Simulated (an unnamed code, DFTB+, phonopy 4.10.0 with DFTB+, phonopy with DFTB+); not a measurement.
# N (P6_3/mmc): a ladder of cost for phonons, part 4 of 5

Aim: how near do cheap force models come to DFT for the phonons of N (P6_3/mmc)?

unnamed code; DFT LDA, scalar-relativistic, plane waves, PAW (first level; the others are named where they enter).

So far, highest frequency (cm⁻¹): step 7 (reference phonons by linear response, LDA) 2381; step 10 (from forces to phonons, DFTB+ GFN1-xTB) 2383; step 14 (force constants by phonopy, DFTB+ GFN1-xTB (own cell)) 2384.

## (15) The two compared: unnamed-code LDA and DFTB+ GFN1-xTB (own cell)

Modes are paired by rank here, not by symmetry.

Worked out from the results:

```
root-mean-square difference             : 65.32 cm⁻¹
largest difference                      : 186.7 cm⁻¹
root-mean-square difference on the path : 58.6 cm⁻¹
largest difference on the path          : 152.2 cm⁻¹
```

The 12 of 69 modes that differ most. Frequencies side by side:

| q (reciprocal lattice) | mode | unnamed-code LDA (cm⁻¹) | DFTB+ GFN1-xTB (own cell) (cm⁻¹) |
| --- | --- | --- | --- |
| 0 0 0 | 6 | 80.36 | -106.4 |
| 0 0 0 | 7 | 80.36 | -106.4 |
| 0 0 -0.5 | 1 | -40.88 | -116.2 |
| 0 0 -0.5 | 2 | -40.88 | -116.2 |
| 0 0 -0.5 | 3 | -40.88 | -116.2 |
| 0 0.3333 0 | 3 | -35.43 | -111.8 |
| 0 0.3333 0 | 4 | 24.25 | -105.5 |
| 0 0.3333 -0.5 | 3 | 16.01 | -116.8 |
| 0 0.3333 -0.5 | 4 | 16.01 | -116.8 |
| 0.3333 0.3333 0 | 4 | 48.11 | -104.1 |
| 0.3333 0.3333 -0.5 | 3 | 27.72 | -116.8 |
| 0.3333 0.3333 -0.5 | 4 | 27.72 | -116.8 |

Lines: unnamed-code LDA. The phonon branches at the labelled points (cm⁻¹):

| point | branch 1 | branch 2 | branch 3 | branch 4 | branch 9 | branch 10 | branch 11 | branch 12 |
| --- | --- | --- | --- | --- | --- | --- | --- | --- |
| Γ | -69 | -69 | 0 | 0 | 106 | 106 | 2379 | 2381 |
| M | -90 | -80 | -37 | 28 | 110 | 116 | 2378 | 2378 |
| K | -100 | -58 | -58 | 48 | 98 | 122 | 2378 | 2378 |
| Γ | -69 | -69 | 0 | 0 | 106 | 106 | 2379 | 2381 |
| A | -41 | -41 | -41 | -41 | 91 | 91 | 2380 | 2380 |
| L | -50 | -50 | 25 | 25 | 100 | 100 | 2378 | 2378 |
| H | -48 | -48 | 28 | 28 | 104 | 104 | 2378 | 2378 |
| A | -41 | -41 | -41 | -41 | 91 | 91 | 2380 | 2380 |
| L | -50 | -50 | 25 | 25 | 100 | 100 | 2378 | 2378 |
| M | -90 | -80 | -37 | 28 | 110 | 116 | 2378 | 2378 |
| H | -48 | -48 | 28 | 28 | 104 | 104 | 2378 | 2378 |
| K | -100 | -58 | -58 | 48 | 98 | 122 | 2378 | 2378 |

The same for DFTB+ GFN1-xTB (own cell):

| point | branch 1 | branch 2 | branch 3 | branch 4 | branch 9 | branch 10 | branch 11 | branch 12 |
| --- | --- | --- | --- | --- | --- | --- | --- | --- |
| Γ | -124 | -124 | -106 | -106 | 45 | 72 | 2384 | 2384 |
| M | -127 | -124 | -114 | -105 | 78 | 84 | 2384 | 2384 |
| K | -128 | -119 | -119 | -104 | 72 | 81 | 2384 | 2384 |
| Γ | -124 | -124 | -106 | -106 | 45 | 72 | 2384 | 2384 |
| A | -116 | -116 | -116 | -116 | 50 | 50 | 2384 | 2384 |
| L | -118 | -118 | -117 | -117 | 86 | 86 | 2384 | 2384 |
| H | -118 | -118 | -117 | -117 | 79 | 79 | 2384 | 2384 |
| A | -116 | -116 | -116 | -116 | 50 | 50 | 2384 | 2384 |
| L | -118 | -118 | -117 | -117 | 86 | 86 | 2384 | 2384 |
| M | -127 | -124 | -114 | -105 | 78 | 84 | 2384 | 2384 |
| H | -118 | -118 | -117 | -117 | 79 | 79 | 2384 | 2384 |
| K | -128 | -119 | -119 | -104 | 72 | 81 | 2384 | 2384 |

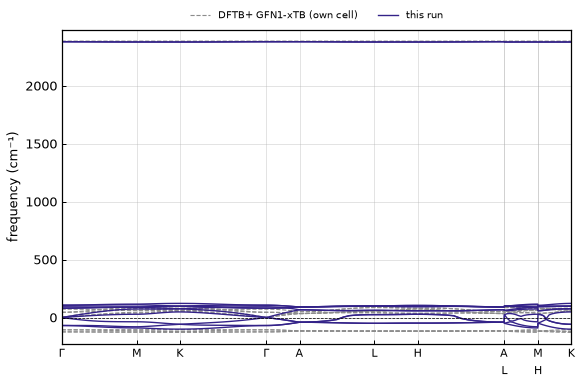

Phonon branches along the path; dashed: DFTB+ GFN1-xTB (own cell).

Differences on the mesh leave out the acoustic modes at Γ and count each listed wavevector once.

The largest difference on the solved modes is 186.7 cm⁻¹, 7.8 % of the first level's highest frequency, between 80 and 106i cm⁻¹ as paired by rank.

## (16) The level's own cell, DFTB+ GFN2-xTB

A level has its own equilibrium cell, which is sought here; levels that aren't relaxed below take the first one's cell. Extended tight binding keeps a minimal basis and fitted matrix elements, to save cost against DFT; its parameters were fitted to molecules.

This step: GFN2-xTB tight binding, periodic (DFTB+ 25.1).

File relax.py:

```python
import os
import numpy as np
from ase.io import read, write
from ase.units import Rydberg
from ase.calculators.dftb import Dftb
from ase.constraints import FixSymmetry
from ase.optimize import BFGS
from ase.filters import FrechetCellFilter

def calculator(label):
    return Dftb(label=label, directory=label, kpts={'size': (6, 6, 4), 'gamma': True}, Hamiltonian_='xTB', Hamiltonian_Method='GFN2-xTB', Hamiltonian_SCCTolerance=1e-8, Hamiltonian_MaxSCCIterations=200, Hamiltonian_Filling='Fermi { Temperature [K] = 300 }', Hamiltonian_Mixer='Broyden { MixingParameter = 0.1 }')

atoms = read('POSCAR')
atoms.set_constraint(FixSymmetry(atoms))
atoms.calc = calculator('relax')
opt = BFGS(FrechetCellFilter(atoms), trajectory='relax.traj')
if not opt.run(fmax=0.002, steps=60):
    raise RuntimeError('relaxation not converged')
print('cell', atoms.cell.cellpar().round(4), 'volume per atom', round(atoms.get_volume() / len(atoms), 4))
atoms.set_constraint()
if not os.environ.get('OMPI_COMM_WORLD_RANK', '0').strip('0'):
    write('POSCAR_relaxed', atoms, format='vasp', direct=True, parallel=False)
```

File POSCAR:

```
N 
 1.0000000000000000
     3.5186758859388894    0.0000000024785924   -0.0000000000000000
    -1.7593379451159687    3.0472627036674980    0.0000000000000000
    -0.0000000000000000   -0.0000000000000000    6.8485922543431874
 N  
   4
Direct
  0.3333333333333332  0.6666666666666665  0.3298756474261306
  0.3333333333333332  0.6666666666666665  0.1701243525738694
  0.6666666666666665  0.3333333333333333  0.8298756474261305
  0.6666666666666665  0.3333333333333333  0.6701243525738694
```

On the command line:

```bash
$ OMP_NUM_THREADS=2 python relax.py
```

The program printed:

```text
[clock times left out]
Step          Energy          fmax
BFGS:    0     -313.895915        0.650787
BFGS:    1     -313.862160        2.269733
BFGS:    2     -313.898619        0.046008
[...]
BFGS:   10     -313.904575        0.054780
BFGS:   11     -313.904612        0.001188
cell [  3.3889   3.3889   6.6236  90.      90.     120.    ] volume per atom 16.4693
```

Relaxation path:

| step | energy less that of the first step (eV) | largest force (eV/Å) | volume (Å³) |
| --- | --- | --- | --- |
| 1 | 0.0000 | 0.6508 | 73.43 |
| 2 | 0.0338 | 2.2671 | 73.50 |
| 3 | -0.0027 | 0.0342 | 73.43 |
| 4 | -0.0027 | 0.0057 | 73.40 |
| 5 | -0.0028 | 0.0656 | 73.31 |
| 6 | -0.0031 | 0.1699 | 73.00 |
| 7 | -0.0038 | 0.3113 | 72.19 |
| 8 | -0.0050 | 0.4623 | 70.41 |
| 9 | -0.0068 | 0.4899 | 67.92 |
| 10 | -0.0081 | 0.3044 | 66.05 |
| 11 | -0.0087 | 0.0567 | 65.75 |
| 12 | -0.0087 | 0.0010 | 65.88 |

| conventional cell, symmetrised | before | after | change |
| --- | --- | --- | --- |
| a (Å) | 3.519 | 3.389 | -3.7 % |
| b (Å) | 3.519 | 3.389 | -3.7 % |
| c (Å) | 6.849 | 6.624 | -3.3 % |
| volume (Å³/atom) | 18.36 | 16.47 | -10.3 % |

The atoms that moved most (Å, as changes of fractional coordinates times the final cell):

| atom | dx | dy | dz | length |
| --- | --- | --- | --- | --- |
| N2 | 0.000 | 0.000 | -0.020 | 0.020 |
| N1 | 0.000 | 0.000 | 0.020 | 0.020 |
| N3 | 0.000 | 0.000 | 0.020 | 0.020 |
| N4 | 0.000 | 0.000 | -0.020 | 0.020 |

The relaxed structure:

```xyz
4
Lattice="3.3889 0.0000 0.0000 -1.6944 2.9349 0.0000 0.0000 0.0000 6.6236" Properties=species:S:1:pos:R:3 pbc="T T T"
N     0.0000    1.9566    2.2050
N     0.0000    1.9566    1.1068
N     1.6944    0.9783    5.5168
N     1.6944    0.9783    4.4186
```

Worked out from the results:

```
volume per atom : 16.47 Å³
```

Its volume is 10.3 % below that of the first level.

## (17) Forces on displaced supercells, DFTB+ GFN2-xTB (own cell)

File forces.py:

```python
import os
import numpy as np
from ase.io import read, write
from ase.units import Rydberg
from ase.calculators.dftb import Dftb
from glob import glob

def calculator(label):
    return Dftb(label=label, directory=label, kpts={'size': (2, 2, 2), 'gamma': True}, Hamiltonian_='xTB', Hamiltonian_Method='GFN2-xTB', Hamiltonian_SCCTolerance=1e-8, Hamiltonian_MaxSCCIterations=200, Hamiltonian_Filling='Fermi { Temperature [K] = 300 }', Hamiltonian_Mixer='Broyden { MixingParameter = 0.1 }')

forces = []
for name in sorted(glob('POSCAR-*')):
    atoms = read(name, format='vasp')
    atoms.calc = calculator(name.replace('POSCAR', 'disp'))
    forces.append(atoms.get_forces())
    print(name, 'energy', round(atoms.get_potential_energy(), 6), 'eV  largest force', round(float(abs(forces[-1]).max()), 5), 'eV/A', flush=True)
np.save('forces.npy', np.array(forces))
```

File POSCAR:

```
N 
 1.0000000000000000
     3.3888742803514953    0.0000000000000000    0.0000000000000000
    -1.6944371151757480    2.9348512314498589    0.0000000000000000
     0.0000000000000000    0.0000000000000000    6.6236106000000019
 N  
   4
Direct
  0.3333333333333333  0.6666666666666666  0.3328975000000000
  0.3333333333333333  0.6666666666666666  0.1671025000000000
  0.6666666666666665  0.3333333333333333  0.8328975000000000
  0.6666666666666665  0.3333333333333333  0.6671025000000000
```

File displace.py:

```python
import phonopy
from phonopy.interface.calculator import read_crystal_structure, write_supercells_with_displacements
cell, info = read_crystal_structure('POSCAR', interface_mode='vasp')
ph = phonopy.Phonopy(cell, supercell_matrix=[3, 3, 2], primitive_matrix='P')
ph.generate_displacements(distance=0.03)
write_supercells_with_displacements('vasp', ph.supercell, ph.supercells_with_displacements)
ph.save('phonopy_disp.yaml')
print(len(ph.supercells_with_displacements), 'displaced supercells of', len(ph.supercell), 'atoms')
```

On the command line:

```bash
$ python displace.py
$ OMP_NUM_THREADS=2 python forces.py
```

The program printed:

```text
POSCAR-001 energy -5650.241682 eV  largest force 3.34633 eV/A
POSCAR-002 energy -5650.237621 eV  largest force 3.95408 eV/A
```

The largest force components lie between 3.3 and 4.0 eV/Å.

## (18) Force constants by phonopy, DFTB+ GFN2-xTB (own cell)

File phonons.py:

```python
import numpy as np
import phonopy

ph = phonopy.load('phonopy_disp.yaml', produce_fc=False, is_nac=False)
f = np.load('forces.npy')
ph.forces = f - f.mean(axis=1, keepdims=True)
ph.produce_force_constants()
ph.symmetrize_force_constants()
ph.run_mesh([3, 3, 2], is_gamma_center=True)
m = ph.get_mesh_dict()
for q, w, x in zip(m['qpoints'], m['weights'], m['frequencies']):
    print('q', np.round(q, 4), 'weight', w, 'THz', np.round(x, 3))
ph.run_mesh([15, 15, 15], is_gamma_center=True)
ph.run_thermal_properties(temperatures=[100, 300], cutoff_frequency=0.05)
for t, F, S, C in zip(*ph.thermal_properties.thermal_properties):
    print(f'T {t:.0f} K  F {F:.3f} kJ/mol  S {S:.3f} J/K/mol  Cv {C:.3f} J/K/mol')
```

On the command line:

```bash
$ python phonons.py
```

The program printed:

```text
<dir> DeprecationWarning: get_mesh_dict() is deprecated. Use the mesh property to access the Mesh result object; its qpoints, weights, frequencies, eigenvectors, and group_velocities attributes replace the dict keys.
  m = ph.get_mesh_dict()
q [0. 0. 0.] weight 1 THz [-3.897 -3.897 -3.277 -3.277 -0.     0.     0.     1.455  1.538  1.538
 73.15  73.205]
q [0.3333 0.     0.    ] weight 6 THz [-4.093 -4.003 -3.581 -3.231  0.886  0.946  1.489  1.928  1.932  2.368
 73.128 73.178]
q [0.3333 0.3333 0.    ] weight 2 THz [-4.119 -3.864 -3.864 -3.163  1.307  1.307  1.795  2.17   2.17   2.497
 73.146 73.146]
q [ 0.   0.  -0.5] weight 1 THz [-3.63  -3.63  -3.63  -3.63   1.068  1.068  1.182  1.182  1.182  1.182
 73.181 73.181]
q [ 0.3333  0.     -0.5   ] weight 6 THz [-3.677 -3.677 -3.669 -3.669  0.733  0.733  1.6    1.6    2.282  2.282
 73.15  73.15 ]
q [ 0.3333  0.3333 -0.5   ] weight 2 THz [-3.719 -3.719 -3.638 -3.638  0.322  0.322  2.254  2.254  2.339  2.339
 73.146 73.146]
T 100 K  F 27.373 kJ/mol  S 70.704 J/K/mol  Cv 47.309 J/K/mol
T 300 K  F 6.943 kJ/mol  S 124.338 J/K/mol  Cv 49.601 J/K/mol
```

Numbers from this step:

```yaml
lowest_frequency_on_the_path: -137.4 cm⁻¹
highest_optical_zone_centre_mode_no_lo_to_term: 2442 cm⁻¹
lowest_optical_zone_centre_mode: -130 cm⁻¹
lowest_mode_on_the_q_mesh_acoustic_ones_at_the_zone_centre_apart: -137.4 cm⁻¹
```

No LO-TO term; unit eigenvectors of the mass-weighted matrix. Modes at Γ (negative means imaginary):

| mode | frequency (cm⁻¹) |
| --- | --- |
| 1 | -130.0 |
| 2 | -130.0 |
| 3 | -109.3 |
| 4 | -109.3 |
| 5 | 0.0 |
| 6 | 0.0 |
| 7 | 0.0 |
| 8 | 48.5 |
| 9 | 51.3 |
| 10 | 51.3 |
| 11 | 2440.0 |
| 12 | 2441.9 |

Frequencies (cm⁻¹) at each irreducible wavevector; negative means imaginary. Frequencies by wavevector:

| q (fractions) | star | mode 1 | mode 2 | mode 3 | mode 4 | mode 10 | mode 11 | mode 12 |
| --- | --- | --- | --- | --- | --- | --- | --- | --- |
| 0 0 0 | 1 | -130 | -130 | -109.3 | -109.3 | 51.31 | 2440 | 2442 |
| 0.3333 0 0 | 6 | -136.5 | -133.5 | -119.4 | -107.8 | 79 | 2439 | 2441 |
| 0.3333 0.3333 0 | 2 | -137.4 | -128.9 | -128.9 | -105.5 | 83.3 | 2440 | 2440 |
| 0 0 -0.5 | 1 | -121.1 | -121.1 | -121.1 | -121.1 | 39.44 | 2441 | 2441 |
| 0.3333 0 -0.5 | 6 | -122.7 | -122.7 | -122.4 | -122.4 | 76.1 | 2440 | 2440 |
| 0.3333 0.3333 -0.5 | 2 | -124 | -124 | -121.4 | -121.4 | 78.03 | 2440 | 2440 |

The thermal lines of the log leave the imaginary modes out and are not taken as results.

The highest mode goes from 2381 cm⁻¹ in the first level to 2442 cm⁻¹, in a cell 10.3 % smaller, which alone would push it that way.

## (19) The two compared: unnamed-code LDA and DFTB+ GFN2-xTB (own cell)

Modes are paired by rank here, not by symmetry.

Numbers from this step:

```
root-mean-square difference             : 73.36 cm⁻¹
largest difference                      : 189.7 cm⁻¹
root-mean-square difference on the path : 67.1 cm⁻¹
largest difference on the path          : 154.2 cm⁻¹
```

The 12 of 69 modes that differ most. Frequencies side by side:

| q (reciprocal lattice) | mode | unnamed-code LDA (cm⁻¹) | DFTB+ GFN2-xTB (own cell) (cm⁻¹) |
| --- | --- | --- | --- |
| 0 0 0 | 6 | 80.36 | -109.3 |
| 0 0 0 | 7 | 80.36 | -109.3 |
| 0 0 -0.5 | 1 | -40.88 | -121.1 |
| 0 0 -0.5 | 2 | -40.88 | -121.1 |
| 0 0 -0.5 | 3 | -40.88 | -121.1 |
| 0 0.3333 0 | 3 | -35.43 | -119.4 |
| 0 0.3333 0 | 4 | 24.25 | -107.8 |
| 0 0.3333 -0.5 | 3 | 16.01 | -122.4 |
| 0 0.3333 -0.5 | 4 | 16.01 | -122.4 |
| 0.3333 0.3333 0 | 4 | 48.11 | -105.5 |
| 0.3333 0.3333 -0.5 | 3 | 27.72 | -121.4 |
| 0.3333 0.3333 -0.5 | 4 | 27.72 | -121.4 |

Lines: unnamed-code LDA. Phonon branches along the path, in cm⁻¹:

| point | branch 1 | branch 2 | branch 3 | branch 4 | branch 9 | branch 10 | branch 11 | branch 12 |
| --- | --- | --- | --- | --- | --- | --- | --- | --- |
| Γ | -69 | -69 | 0 | 0 | 106 | 106 | 2379 | 2381 |
| M | -90 | -80 | -37 | 28 | 110 | 116 | 2378 | 2378 |
| K | -100 | -58 | -58 | 48 | 98 | 122 | 2378 | 2378 |
| Γ | -69 | -69 | 0 | 0 | 106 | 106 | 2379 | 2381 |
| A | -41 | -41 | -41 | -41 | 91 | 91 | 2380 | 2380 |
| L | -50 | -50 | 25 | 25 | 100 | 100 | 2378 | 2378 |
| H | -48 | -48 | 28 | 28 | 104 | 104 | 2378 | 2378 |
| A | -41 | -41 | -41 | -41 | 91 | 91 | 2380 | 2380 |
| L | -50 | -50 | 25 | 25 | 100 | 100 | 2378 | 2378 |
| M | -90 | -80 | -37 | 28 | 110 | 116 | 2378 | 2378 |
| H | -48 | -48 | 28 | 28 | 104 | 104 | 2378 | 2378 |
| K | -100 | -58 | -58 | 48 | 98 | 122 | 2378 | 2378 |

The same for DFTB+ GFN2-xTB (own cell):

| point | branch 1 | branch 2 | branch 3 | branch 4 | branch 9 | branch 10 | branch 11 | branch 12 |
| --- | --- | --- | --- | --- | --- | --- | --- | --- |
| Γ | -130 | -130 | -109 | -109 | 51 | 51 | 2440 | 2442 |
| M | -136 | -134 | -125 | -107 | 77 | 84 | 2439 | 2440 |
| K | -137 | -129 | -129 | -106 | 72 | 83 | 2440 | 2440 |
| Γ | -130 | -130 | -109 | -109 | 51 | 51 | 2440 | 2442 |
| A | -121 | -121 | -121 | -121 | 39 | 39 | 2441 | 2441 |
| L | -123 | -123 | -123 | -123 | 84 | 84 | 2440 | 2440 |
| H | -124 | -124 | -121 | -121 | 78 | 78 | 2440 | 2440 |
| A | -121 | -121 | -121 | -121 | 39 | 39 | 2441 | 2441 |
| L | -123 | -123 | -123 | -123 | 84 | 84 | 2440 | 2440 |
| M | -136 | -134 | -125 | -107 | 77 | 84 | 2439 | 2440 |
| H | -124 | -124 | -121 | -121 | 78 | 78 | 2440 | 2440 |
| K | -137 | -129 | -129 | -106 | 72 | 83 | 2440 | 2440 |

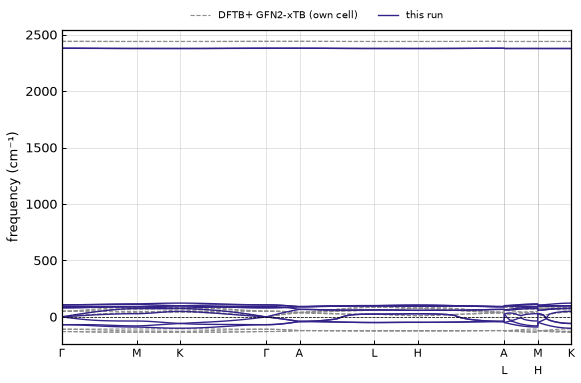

Phonon branches along the path; dashed: DFTB+ GFN2-xTB (own cell).

Differences on the mesh leave out the acoustic modes at Γ and count each listed wavevector once.

The largest difference on the solved modes is 189.7 cm⁻¹, 8.0 % of the first level's highest frequency, between 80 and 109i cm⁻¹ as paired by rank.

## (20) Relaxing the atoms, DFTB+ IPEA1-xTB

The cell is kept, and the atoms are brought to rest at this level, so that the force constants belong to its own geometry. Extended tight binding keeps a minimal basis and fitted matrix elements, to save cost against DFT; its parameters were fitted to molecules.

This step: IPEA1-xTB tight binding, periodic (DFTB+ 25.1).

File relax.py:

```python
import os
import numpy as np
from ase.io import read, write
from ase.units import Rydberg
from ase.calculators.dftb import Dftb
from ase.constraints import FixSymmetry
from ase.optimize import BFGS

def calculator(label):
    return Dftb(label=label, directory=label, kpts={'size': (6, 6, 4), 'gamma': True}, Hamiltonian_='xTB', Hamiltonian_Method='IPEA1-xTB', Hamiltonian_SCCTolerance=1e-8, Hamiltonian_MaxSCCIterations=200, Hamiltonian_Filling='Fermi { Temperature [K] = 300 }', Hamiltonian_Mixer='Broyden { MixingParameter = 0.1 }')

atoms = read('POSCAR')
atoms.set_constraint(FixSymmetry(atoms))
atoms.calc = calculator('relax')
opt = BFGS(atoms, trajectory='relax.traj')
if not opt.run(fmax=0.002, steps=60):
    raise RuntimeError('relaxation not converged')
print('cell', atoms.cell.cellpar().round(4), 'volume per atom', round(atoms.get_volume() / len(atoms), 4))
atoms.set_constraint()
if not os.environ.get('OMPI_COMM_WORLD_RANK', '0').strip('0'):
    write('POSCAR_relaxed', atoms, format='vasp', direct=True, parallel=False)
```

File POSCAR:

```
N 
 1.0000000000000000
     3.5186758859388894    0.0000000024785924   -0.0000000000000000
    -1.7593379451159687    3.0472627036674980    0.0000000000000000
    -0.0000000000000000   -0.0000000000000000    6.8485922543431874
 N  
   4
Direct
  0.3333333333333332  0.6666666666666665  0.3298756474261306
  0.3333333333333332  0.6666666666666665  0.1701243525738694
  0.6666666666666665  0.3333333333333333  0.8298756474261305
  0.6666666666666665  0.3333333333333333  0.6701243525738694
```

On the command line:

```bash
$ OMP_NUM_THREADS=2 python relax.py
```

The program printed:

```text
[clock times left out]
Step          Energy          fmax
BFGS:    0     -410.952953        3.427647
BFGS:    1     -409.398952       22.277912
BFGS:    2     -411.010762        0.960507
BFGS:    3     -411.015033        0.255568
BFGS:    4     -411.015351        0.004576
BFGS:    5     -411.015351        0.000021
cell [  3.5187   3.5187   6.8486  90.      90.     120.    ] volume per atom 18.3582
```

Step by step:

| step | energy less that of the first step (eV) | largest force (eV/Å) |
| --- | --- | --- |
| 1 | 0.0000 | 3.4276 |
| 2 | 1.5540 | 22.2779 |
| 3 | -0.0578 | 0.9605 |
| 4 | -0.0621 | 0.2556 |
| 5 | -0.0624 | 0.0046 |
| 6 | -0.0624 | 0.0000 |

The relaxed structure:

```cif
data_structure
_symmetry_space_group_name_H-M 'P 1'
_symmetry_Int_Tables_number 1
_cell_length_a 3.5187
_cell_length_b 3.5187
_cell_length_c 6.8486
_cell_angle_alpha 90.000
_cell_angle_beta 90.000
_cell_angle_gamma 120.000
_cell_volume 73.43
loop_
_atom_site_label
_atom_site_type_symbol
_atom_site_fract_x
_atom_site_fract_y
_atom_site_fract_z
_atom_site_occupancy
N1 N 0.33333 0.66667 0.32857 1
N2 N 0.33333 0.66667 0.17143 1
N3 N 0.66667 0.33333 0.82857 1
N4 N 0.66667 0.33333 0.67143 1
```

Numbers from this step:

| Property | Result |
| --- | --- |
| volume per atom | 18.36 Å³ |

The free energy falls by 15.6 meV an atom, and the optimiser's largest gradient ends at 2.1e-5 eV/Å.

## (21) Forces on displaced supercells, DFTB+ IPEA1-xTB

forces.py: that of step 17 with these lines changed.

```diff
@@ -8,3 +8,3 @@
 def calculator(label):
-    return Dftb(label=label, directory=label, kpts={'size': (2, 2, 2), 'gamma': True}, Hamiltonian_='xTB', Hamiltonian_Method='GFN2-xTB', Hamiltonian_SCCTolerance=1e-8, Hamiltonian_MaxSCCIterations=200, Hamiltonian_Filling='Fermi { Temperature [K] = 300 }', Hamiltonian_Mixer='Broyden { MixingParameter = 0.1 }')
+    return Dftb(label=label, directory=label, kpts={'size': (2, 2, 2), 'gamma': True}, Hamiltonian_='xTB', Hamiltonian_Method='IPEA1-xTB', Hamiltonian_SCCTolerance=1e-8, Hamiltonian_MaxSCCIterations=200, Hamiltonian_Filling='Fermi { Temperature [K] = 300 }', Hamiltonian_Mixer='Broyden { MixingParameter = 0.1 }')
```

File POSCAR:

```
N 
 1.0000000000000000
     3.5186758901365067    0.0000000000000000    0.0000000000000000
    -1.7593379200682533    3.0472627229757947    0.0000000000000000
     0.0000000000000000    0.0000000000000000    6.8485923000000000
 N  
   4
Direct
  0.3333333333333333  0.6666666666666666  0.3285749000000000
  0.3333333333333333  0.6666666666666666  0.1714251000000000
  0.6666666666666666  0.3333333333333333  0.8285749000000000
  0.6666666666666666  0.3333333333333333  0.6714251000000000
```

displace.py is that of step 17.

On the command line:

```bash
$ python displace.py
$ OMP_NUM_THREADS=2 python forces.py
```

The program printed:

```text
POSCAR-001 energy -7398.220802 eV  largest force 4.50643 eV/A
POSCAR-002 energy -7398.215469 eV  largest force 5.30533 eV/A
```

The largest force components lie between 4.5 and 5.3 eV/Å.

(Part 4 of 5 ends here.)

[Host names and launcher messages were left out of these logs when they were recorded.]

[Logs are printed without paths, hosts, clocks, repeated set-up lines and the standing remarks that a program may print on its own settings, such as how far it seeks lower states.]

[Hosts, paths, dates, database ids (printed as entryN), source tags and the programs' standing remarks are cut or masked in the printed files.]
